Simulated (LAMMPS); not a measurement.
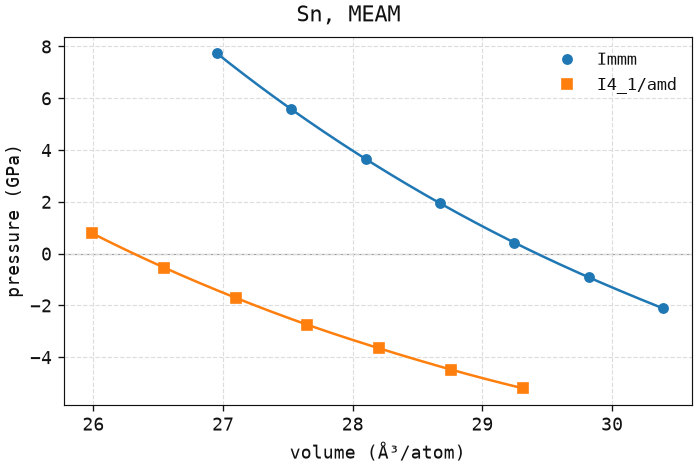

The plot gives the computed pressure against volume, with one curve for each structure, for Sn.

How it was computed, with LAMMPS 22 Jul 2025 update 4: interatomic potential or force field; energies at scaled volumes of the given cell, shape and fractions fixed unless a setting frees them, counted from the fit's minimum, third-order Birch-Murnaghan fit.

```tsv
setting	value
method	MEAM
potentials	library.meam
```

> Order the curves by fitted equilibrium volume, smallest first.

I4_1/amd 26.309, Immm 29.420 Å³/atom.

> Order the curves by fitted bulk modulus, smallest first.

I4_1/amd 62.1, Immm 70.7 GPa.

Keep in mind: shape and atomic fractions are frozen while scaling, which makes layered, chain and framework solids too stiff.

Of two timed runs behind this, the shorter took 0.08 s of wall time and the longer 0.13 s, on one thread of Arm Neoverse V2 or Intel Xeon Platinum 8259CL (Skylake/Cascade Lake). The hosts were shared, so the times are rough.
